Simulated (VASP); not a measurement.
# Interstitial B in a supercell of Ta2N, part 4 of 5

Aim: the formation energy and local structure of interstitial B in Ta2N. The start is a computed cell from the Materials Project.

VASP 6.6.1, plane waves and PAW; the level of theory is named at each step.

So far. Step 5 (Relaxing the atoms): The run ended after 5 ionic steps, 0.024 eV below its first step, once the forces on the free atoms met EDIFFG = -0.03. Step 5 (Relaxing the atoms): Energy at zero smearing: -16.62470 eV.

## 6. Reference Ta

This step: PBE; plane waves and PAW (Ta) (VASP 6.6.1).

System of this step: Ta. Symmetry: Im-3m, No. 229, cubic system. Conventional cell: a = 3.310 Å, b = 3.310 Å, c = 3.310 Å, α = 90.00°, β = 90.00°, γ = 90.00°. Ta has 8 Ta at 2.87 Å nearest.

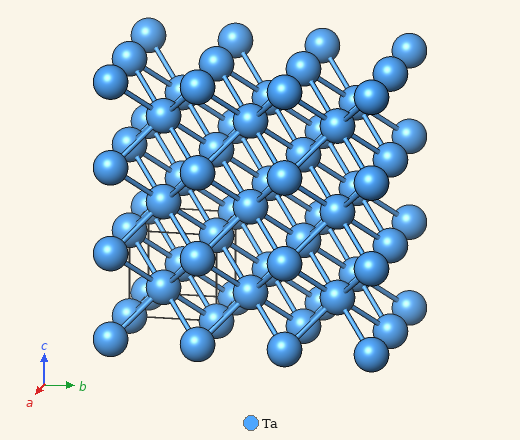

The cell of this step (tantalum blue). 2×3×3 conventional cells are drawn. Some periodic images of atoms are drawn too.

Ta is not exchanged here; its energy serves the host's formation enthalpy.

INCAR

```
SYSTEM = Ta
PREC = Normal
ENCUT = 400
EDIFF = 1E-05
NELM = 120
ISMEAR = 1
SIGMA = 0.1
LREAL = Auto
ALGO = Fast
GGA = PE
NBANDS = 8
LASPH = .TRUE.
LORBIT = 11
LWAVE = .FALSE.
LCHARG = .FALSE.
KPAR = 4
IBRION = 2
NSW = 25
ISIF = 3
EDIFFG = -0.02
POTIM = 0.4
```

POSCAR

```
Ta
1.0
   -1.6550000000      1.6550000000      1.6550000000
    1.6550000000     -1.6550000000      1.6550000000
    1.6550000000      1.6550000000     -1.6550000000
Ta
1
Direct
    0.0000000000      0.0000000000      0.0000000000
```

KPOINTS

```
Automatic mesh
0
Gamma
11 11 11
0 0 0
```

The projector-augmented-wave data sets are Ta (PBE family, release 64).

Launch:

```console
$ mpirun -np 4 vasp_std
```

The program printed:

```text
[banner, memory and clock lines left out]
running    4 mpi-ranks, on    1 nodes
 distrk:  each k-point on    1 cores,    4 groups
 distr:  one band on    1 cores,    1 groups

 POSCAR found type information on POSCAR Ta
 POSCAR found :  1 types and       1 ions
 [... a notice as in an earlier step ...]

 LDA part: xc-table for (Slater+PW92), standard interpolation
 POSCAR, INCAR and KPOINTS ok, starting setup
 FFT: planning ... GRIDC
 FFT: planning ... GRID_SOFT
 FFT: planning ... GRID
 WAVECAR not read
 entering main loop
       N       E                     dE             d eps       ncg     rms          rms(c)
DAV:   1    -0.431376563216E+01   -0.43138E+01   -0.16457E+03   928   0.356E+02
DAV:   2    -0.123140668275E+02   -0.80003E+01   -0.77550E+01  1312   0.562E+01
DAV:   3    -0.123515028515E+02   -0.37436E-01   -0.37436E-01  1032   0.507E+00
DAV:   4    -0.123515236471E+02   -0.20796E-04   -0.20796E-04  1392   0.940E-02
DAV:   5    -0.123515236585E+02   -0.11419E-07   -0.11522E-07  1064   0.144E-03    0.133E+01
RMM:   6    -0.120170275010E+02    0.33450E+00   -0.12993E-01   896   0.228E+00    0.665E+00
RMM:   7    -0.118654338008E+02    0.15159E+00   -0.23235E-01   896   0.294E+00    0.551E-01
RMM:   8    -0.118662874547E+02   -0.85365E-03   -0.11030E-02   896   0.916E-01    0.199E-01
RMM:   9    -0.118663329883E+02   -0.45534E-04   -0.17463E-03   896   0.255E-01    0.122E-01
RMM:  10    -0.118663201507E+02    0.12838E-04   -0.42738E-04   896   0.121E-01    0.619E-02
RMM:  11    -0.118663248412E+02   -0.46905E-05   -0.72153E-05   848   0.478E-02
   1 F= -.11866325E+02 E0= -.11866670E+02  d E =-.118663E+02
 curvature:   0.00 expect dE= 0.000E+00 dE for cont linesearch  0.000E+00
 trial: gam= 0.00000 g(F)=  0.304E-64 g(S)=  0.163E-02 ort = 0.000E+00 (trialstep = 0.100E+01)
 search vector abs. value=  0.163E-02
 bond charge predicted
       N       E                     dE             d eps       ncg     rms          rms(c)
DAV:   1    -0.118663819101E+02   -0.61759E-04   -0.43461E-02  1184   0.152E+00    0.430E-01
RMM:   2    -0.118660421830E+02    0.33973E-03   -0.14722E-04   896   0.828E-02    0.213E-01
RMM:   3    -0.118659237001E+02    0.11848E-03   -0.17937E-04   894   0.756E-02    0.579E-03
RMM:   4    -0.118659259987E+02   -0.22987E-05   -0.75966E-06   649   0.239E-02
   2 F= -.11865926E+02 E0= -.11866438E+02  d E =0.398842E-03
 trial-energy change:    0.000399  1 .order    0.000460   -0.001630    0.002550
 step:   0.4112(harm=  0.3900)  dis= 0.00000  next Energy=   -11.866664 (dE=-0.339E-03)
 bond charge predicted
       N       E                     dE             d eps       ncg     rms          rms(c)
DAV:   1    -0.118668597489E+02   -0.93605E-03   -0.15112E-02  1048   0.892E-01    0.267E-01
RMM:   2    -0.118667289212E+02    0.13083E-03   -0.56969E-05   882   0.521E-02    0.134E-01
RMM:   3    -0.118666708705E+02    0.58051E-04   -0.70778E-05   880   0.476E-02    0.300E-03
RMM:   4    -0.118666708857E+02   -0.15130E-07   -0.28795E-06   524   0.151E-02
   3 F= -.11866671E+02 E0= -.11867086E+02  d E =-.346044E-03
 curvature:  -0.19 expect dE=-0.113E-06 dE for cont linesearch -0.113E-06
 trial: gam= 0.00000 g(F)=  0.403E-65 g(S)=  0.580E-06 ort =-0.308E-04 (trialstep = 0.882E+00)
 search vector abs. value=  0.580E-06
 reached required accuracy - stopping structural energy minimisation
```

Elapsed: 4 s, on 4 MPI ranks of Intel Xeon Platinum 8259CL at 2.50GHz (Skylake/Cascade Lake), shared host; peak memory 0.41 GiB.

OUTCAR, selected parts (step 6):

```text
   k-points           NKPTS =     56   k-points in BZ     NKDIM =     56   number of bands    NBANDS=      8

   ENCUT  =  400.0 eV  29.40 Ry    5.42 a.u.   4.67  4.67  4.67*2*pi/ulx,y,z

   NELECT =       5.0000    total number of electrons

 E-fermi :   5.7291

 k-point     1 :       0.0000    0.0000    0.0000
  band No.  band energies     occupation
      1      -2.1549      2.00000
      2       6.4869     -0.00000
      3       6.4869     -0.00000
      4       6.4869     -0.00000
      5       9.7516      0.00000
      6       9.7516      0.00000
    ...

  Total        0.0022385      0.0022385      0.0022385     -0.0000000      0.0000000     -0.0000000
  in kB        0.1989192      0.1989192      0.1989192     -0.0000000      0.0000000     -0.0000000
  external PRESSURE =       0.1989192 kB  Pullay stress =       0.0000000 kB

 POSITION                                       TOTAL-FORCE (eV/Angst)
 -----------------------------------------------------------------------------------
      0.00000      0.00000      0.00000         0.000000      0.000000      0.000000
 -----------------------------------------------------------------------------------
    total drift:                                0.000000     -0.000000     -0.000000

  FREE ENERGIE OF THE ION-ELECTRON SYSTEM (eV)
  ---------------------------------------------------
  free  energy   TOTEN  =       -11.8666708857 eV

  energy  without entropy=      -11.8679152177  energy(sigma->0) =      -11.86708566

[... 1 part as in an earlier step ...]

[... 15 further parts left out ...]
```

The run keeps the 48 symmetry operations of its start, so it cannot find a distortion of lower symmetry.

The steps of the relaxation:

| step | energy less that of the first step (eV) | largest force (eV/Å) | pressure (GPa) | volume (Å³) |
| --- | --- | --- | --- | --- |
| 1 | 0.0000 | 0.0000 | -1.05 | 18.13 |
| 2 | 0.0004 | 0.0000 | 1.66 | 17.88 |
| 3 | -0.0003 | 0.0000 | 0.02 | 18.03 |

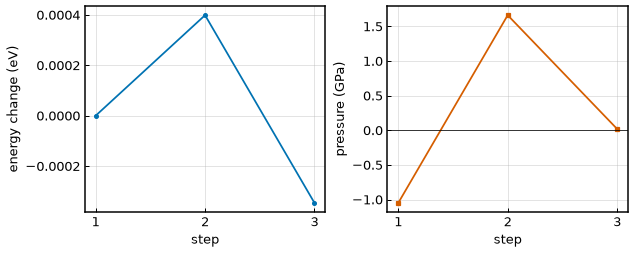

Energy and pressure along the relaxation.

| conventional cell, symmetrised | before | after | change |
| --- | --- | --- | --- |
| a (Å) | 3.310 | 3.304 | -0.2 % |
| b (Å) | 3.310 | 3.304 | -0.2 % |
| c (Å) | 3.310 | 3.304 | -0.2 % |
| volume (Å³/atom) | 18.13 | 18.03 | -0.6 % |

The relaxed structure:

```
Ta
1.0
    -1.65188    1.65188    1.65188
     1.65188   -1.65188    1.65188
     1.65188    1.65188   -1.65188
Ta
1
Cartesian
  0.0000 0.0000 0.0000
```

This step gave:

```
electronic cycles       : 19
electrons               : 5
free energy (TOTEN)     : -11.87 eV
energy at zero smearing : -11.87 eV
Fermi energy            : 5.729 eV
metallic                : yes
```

The run ended after 3 ionic steps, 0.000 eV below its first step, once forces and stress met EDIFFG = -0.02.

Energy at zero smearing: -11.86709 eV.

## 7. Relaxing the defect

This step: PBE; plane waves and PAW (Ta, N, B) (VASP 6.6.1).

System of this step: Ta24BN12. The cell holds 37 atoms: 24 Ta, 12 N and 1 B. Cell: a = 7.241 Å, b = 7.241 Å, c = 17.245 Å, α = 124.1°, β = 124.1°, γ = 96.3°. It derives from Ta2N. Nearest the centre at fractional (0.250, 0.250, 0.000): B37 at 0.00 Å, Ta11 at 2.15 Å, Ta24 at 2.15 Å, Ta13 at 2.15 Å, Ta10 at 2.15 Å, Ta1 at 2.15 Å, Ta22 at 2.15 Å, N25 at 2.42 Å.

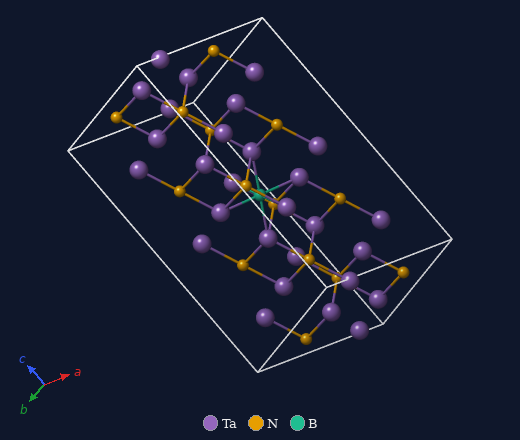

The cell of this step (tantalum purple, nitrogen orange, boron teal). Bonds to atoms that aren't drawn are left out. Some periodic images of atoms are drawn too.

The host is treated as a metal, since its gap is under 0.3 eV or closed. The run keeps 4 symmetry operations, which cuts the number of k-points but bars distortions that break them. The atoms relax at the host's fixed cell.

INCAR

```
SYSTEM = Ta24BN12
PREC = Normal
ENCUT = 400
EDIFF = 1E-05
NELM = 120
ISMEAR = 1
SIGMA = 0.2
LREAL = Auto
ALGO = Fast
GGA = PE
NBANDS = 120
LASPH = .TRUE.
LORBIT = 11
LWAVE = .FALSE.
LCHARG = .TRUE.
KPAR = 4
IBRION = 2
NSW = 50
ISIF = 2
EDIFFG = -0.03
POTIM = 0.4
MAXMIX = 40
ISYM = 2
```

POSCAR

```
Ta24BN12
1.0
   -4.6697912147      2.6961052148      4.8321677072
    4.6697912147     -2.6961052148      4.8321677072
    4.6697912145      8.0883156444    -14.4965031216
Ta N B
24 12 1
Direct
    0.4606602900      0.2939936200      0.1666666700
    0.9606602900      0.7939936200      0.1666666700
    0.9606602900      0.2939936200      0.3333333300
    0.4606602900      0.7939936200      0.3333333300
    0.4606602900      0.2939936200      0.5000000000
    0.9606602900      0.7939936200      0.5000000000
    0.9606602900      0.2939936200      0.6666666700
    0.4606602900      0.7939936200      0.6666666700
    0.4606602900      0.2939936200      0.8333333300
    0.9606602900      0.7939936200      0.8333333300
    0.9606602900      0.2939936200      0.0000000000
    0.4606602900      0.7939936200      0.0000000000
    0.5393397100      0.7060063800      0.1666666700
    0.0393397100      0.2060063800      0.1666666700
    0.0393397100      0.7060063800      0.3333333300
    0.5393397100      0.2060063800      0.3333333300
    0.5393397100      0.7060063800      0.5000000000
    0.0393397100      0.2060063800      0.5000000000
    0.0393397100      0.7060063800      0.6666666700
    0.5393397100      0.2060063800      0.6666666700
    0.5393397100      0.7060063800      0.8333333300
    0.0393397100      0.2060063800      0.8333333300
    0.0393397100      0.7060063800      0.0000000000
    0.5393397100      0.2060063800      0.0000000000
    0.0000000000      0.0000000000      0.0000000000
    0.5000000000      0.5000000000      0.0000000000
    0.5000000000      0.0000000000      0.1666666700
    0.0000000000      0.5000000000      0.1666666700
    0.0000000000      0.0000000000      0.3333333300
    0.5000000000      0.5000000000      0.3333333300
    0.5000000000      0.0000000000      0.5000000000
    0.0000000000      0.5000000000      0.5000000000
    0.0000000000      0.0000000000      0.6666666700
    0.5000000000      0.5000000000      0.6666666700
    0.5000000000      0.0000000000      0.8333333300
    0.0000000000      0.5000000000      0.8333333300
    0.2500000000      0.2500000000      0.0000000000
```

KPOINTS

```
Automatic mesh
0
Gamma
5 5 5
0 0 0
```

Potentials, in the order of the species: Ta, N and B (PBE family, release 64).

Launch:

```console
$ mpirun -np 4 vasp_std
```

The program printed:

```text
[banner, memory and clock lines left out]
running    4 mpi-ranks, on    1 nodes
 distrk:  each k-point on    1 cores,    4 groups
 distr:  one band on    1 cores,    1 groups

 POSCAR found type information on POSCAR TaN B
 POSCAR found :  3 types and      37 ions
 LDA part: xc-table for (Slater+PW92), standard interpolation
 POSCAR, INCAR and KPOINTS ok, starting setup
 FFT: planning ... GRIDC
 FFT: planning ... GRID_SOFT
 FFT: planning ... GRID
 WAVECAR not read
 entering main loop
       N       E                     dE             d eps       ncg     rms          rms(c)
DAV:   1     0.560252021818E+03    0.56025E+03   -0.70940E+04  9360   0.110E+03
DAV:   2    -0.382243403240E+03   -0.94250E+03   -0.90931E+03 12032   0.237E+02
DAV:   3    -0.462227963064E+03   -0.79985E+02   -0.77713E+02 12392   0.661E+01
DAV:   4    -0.464846684068E+03   -0.26187E+01   -0.25664E+01 12256   0.116E+01
DAV:   5    -0.464939683091E+03   -0.92999E-01   -0.92150E-01 12824   0.189E+00    0.979E+01
RMM:   6    -0.422792681434E+03    0.42147E+02   -0.19327E+02  9378   0.275E+01    0.464E+01
RMM:   7    -0.420126787126E+03    0.26659E+01   -0.28270E+01  9435   0.130E+01    0.188E+01
RMM:   8    -0.419730222334E+03    0.39656E+00   -0.11607E+01  9745   0.659E+00    0.248E+00
RMM:   9    -0.419574099940E+03    0.15612E+00   -0.25699E+00 10051   0.315E+00    0.121E+00
RMM:  10    -0.419596536682E+03   -0.22437E-01   -0.66005E-01 10947   0.139E+00    0.731E-01
RMM:  11    -0.419595431626E+03    0.11051E-02   -0.94454E-02 10715   0.564E-01    0.407E-01
RMM:  12    -0.419596578095E+03   -0.11465E-02   -0.21760E-02 10544   0.275E-01    0.157E-01
RMM:  13    -0.419596750363E+03   -0.17227E-03   -0.58478E-03 11455   0.126E-01    0.902E-02
RMM:  14    -0.419596874154E+03   -0.12379E-03   -0.20652E-03 10901   0.813E-02    0.546E-02
RMM:  15    -0.419596813529E+03    0.60625E-04   -0.34606E-04 10139   0.387E-02    0.236E-02
RMM:  16    -0.419596811758E+03    0.17704E-05   -0.20948E-04  9799   0.269E-02    0.828E-03
RMM:  17    -0.419596810838E+03    0.91974E-06   -0.21838E-05  6269   0.116E-02
   1 F= -.41959681E+03 E0= -.41959607E+03  d E =-.419597E+03
 curvature:   0.00 expect dE= 0.000E+00 dE for cont linesearch  0.000E+00
 trial: gam= 0.00000 g(F)=  0.456E+00 g(S)=  0.000E+00 ort = 0.000E+00 (trialstep = 0.100E+01)
 search vector abs. value=  0.456E+00
 bond charge predicted
       N       E                     dE             d eps       ncg     rms          rms(c)
DAV:   1    -0.419795830679E+03   -0.19902E+00   -0.57922E+01  9776   0.211E+01    0.263E+00
RMM:   2    -0.419913556309E+03   -0.11773E+00   -0.12337E+00  9584   0.262E+00    0.160E+00
RMM:   3    -0.419880167456E+03    0.33389E-01   -0.25854E-01 10606   0.111E+00    0.775E-01
RMM:   4    -0.419878171626E+03    0.19958E-02   -0.80473E-02 10791   0.581E-01    0.190E-01
RMM:   5    -0.419879302881E+03   -0.11313E-02   -0.15330E-02 11001   0.257E-01    0.155E-01
RMM:   6    -0.419879480233E+03   -0.17735E-03   -0.34953E-03 11298   0.114E-01    0.120E-01
RMM:   7    -0.419879343998E+03    0.13623E-03   -0.12360E-03 10016   0.698E-02    0.301E-02
RMM:   8    -0.419879370447E+03   -0.26449E-04   -0.25623E-04 11226   0.331E-02    0.160E-02
RMM:   9    -0.419879373310E+03   -0.28627E-05   -0.45691E-05  7675   0.148E-02
   2 F= -.41987937E+03 E0= -.41988013E+03  d E =-.282562E+00
[... from here on, the cycles between the ionic steps are left out ...]
   3 F= -.41989958E+03 E0= -.41990056E+03  d E =-.302768E+00
   4 F= -.41996124E+03 E0= -.41996251E+03  d E =-.616615E-01
   5 F= -.41997513E+03 E0= -.41997668E+03  d E =-.755465E-01
   6 F= -.41999837E+03 E0= -.42000052E+03  d E =-.232467E-01
   7 F= -.41999987E+03 E0= -.42000219E+03  d E =-.247411E-01
   8 F= -.42000335E+03 E0= -.42000562E+03  d E =-.348466E-02
   9 F= -.42000352E+03 E0= -.42000578E+03  d E =-.365713E-02
 curvature:  -0.93 expect dE=-0.649E-03 dE for cont linesearch -0.299E-06
 trial: gam= 0.15754 g(F)=  0.694E-03 g(S)=  0.000E+00 ort = 0.397E-04 (trialstep = 0.137E+01)
 search vector abs. value=  0.829E-03
 bond charge predicted
       N       E                     dE             d eps       ncg     rms          rms(c)
DAV:   1    -0.420003810007E+03   -0.28790E-03   -0.17568E-01  9936   0.121E+00    0.107E-01
RMM:   2    -0.420004079991E+03   -0.26998E-03   -0.29489E-03  9749   0.138E-01    0.743E-02
RMM:   3    -0.420004094007E+03   -0.14016E-04   -0.70176E-04 10589   0.572E-02    0.530E-02
RMM:   4    -0.420004092942E+03    0.10658E-05   -0.17049E-04 10587   0.259E-02    0.347E-02
RMM:   5    -0.420004082511E+03    0.10430E-04   -0.49164E-05  7523   0.151E-02    0.155E-02
RMM:   6    -0.420004082601E+03   -0.89402E-07   -0.28539E-05  6164   0.988E-03
  10 F= -.42000408E+03 E0= -.42000637E+03  d E =-.559080E-03
 trial-energy change:   -0.000559  1 .order   -0.000549   -0.000963   -0.000135
 step:   1.5992(harm=  1.5992)  dis= 0.00255  next Energy=  -420.004084 (dE=-0.560E-03)
 reached required accuracy - stopping structural energy minimisation
```

Elapsed: 46 min, on 4 MPI ranks; peak memory 4.3 GiB.

Parts of OUTCAR (step 7):

```text
   k-points           NKPTS =     39   k-points in BZ     NKDIM =     39   number of bands    NBANDS=    120

   NELECT =     183.0000    total number of electrons

 E-fermi :   7.9094

 k-point     1 :       0.0000    0.0000    0.0000
  band No.  band energies     occupation
    ...
     88       7.5508      2.02941
     89       7.6101      2.05559
     90       7.6337      2.06503
     91       7.6551      2.07027
     92       7.7100      2.04968
     93       8.0092      0.26108
     94       8.0157      0.22634
     95       8.1017     -0.04127
     96       8.1450     -0.07019
     97       8.1638     -0.07028
    ...

  Total        1.0143582      1.1480294     15.7436229      0.1157627      0.1813487     -0.3141067
  in kB        3.3391479      3.7791777     51.8261533      0.3810770      0.5969786     -1.0340022
  external PRESSURE =      19.6481596 kB  Pullay stress =       0.0000000 kB

 POSITION                                       TOTAL-FORCE (eV/Angst)
 -----------------------------------------------------------------------------------
      0.01531      1.80778      1.18830         0.000756     -0.000084     -0.000779
     -0.00288      1.82132      6.08586        -0.000087     -0.007705      0.000691
     -1.55080      4.49675      1.23712         0.001203      0.006301     -0.003037
      3.11563      1.81505      1.24572        -0.001100      0.002558      0.004496
      1.55677      4.50109     -3.59769        -0.002282     -0.001756     -0.005814
      1.55012      4.48957      1.23448         0.000380      0.002854     -0.005814
      0.00009      7.18297     -3.59505        -0.004855     -0.004192     -0.003037
      4.65572      4.48258     -3.58645        -0.002765     -0.000327      0.004496
      3.09104      7.18015     -8.41064         0.006630      0.003928      0.000691
      3.11186      7.17117     -3.64387         0.000451     -0.000613     -0.000779
     -3.12412      1.80371      6.01527        -0.001149      0.000663     -0.001719
      1.55564     -0.89815      6.09276        -0.003370      0.001945      0.015130
      1.55793      0.91715      3.64387        -0.000451      0.000613      0.000779
      1.57875      0.90817     -1.25370        -0.006630     -0.003928     -0.000691
      4.68386      0.90963     -1.24572         0.002765      0.000327     -0.004496
     -0.00009      3.60145     -1.23712         0.004855      0.004192      0.003037
      3.11967      3.59875     -1.23448        -0.000380     -0.002854      0.005814
      3.11302      3.58722     -6.06665         0.002282      0.001756      0.005814
      6.22396      3.57716     -6.07789         0.001100     -0.002558     -0.004496
      1.55080      6.28767     -6.06928        -0.001203     -0.006301      0.003037
      4.67267      6.26699     -6.08586         0.000087      0.007705     -0.000691
      4.65448      6.28053    -10.85264        -0.000756      0.000084      0.000779
      3.11415     -1.79796      3.57157         0.003370     -0.001945     -0.015130
     -1.54567      0.89239      3.64907         0.001149     -0.000663      0.001719
[...]
-----------------------------------------------------------------------------------
    total drift:                                0.000000      0.000000     -0.000000

  FREE ENERGIE OF THE ION-ELECTRON SYSTEM (eV)
  ---------------------------------------------------
  free  energy   TOTEN  =      -420.0040826008 eV

  energy  without entropy=     -420.0109549369  energy(sigma->0) =     -420.00637338

[... 6 parts as in an earlier step ...]

[... 11 further parts left out ...]
```

The run keeps the 4 symmetry operations of its start, so it cannot find a distortion of lower symmetry.

(Part 4 of 5 ends here.)

[Lines on the potential files, build, host, timing and source positions are cut from VASP's logs without a mark.]

[Logs are printed without paths, hosts, clocks, repeated set-up lines and the standing remarks that a program may print on its own settings, such as how far it seeks lower states.]

[Hosts, paths, dates, database ids (printed as entryN), source tags and the programs' standing remarks are cut or masked in the printed files.]

[Runs that stopped without an error message from VASP are left out.]

[In band tables of VASP the shares of atoms and orbitals are scaled to a sum of 1 inside the atoms' spheres.]
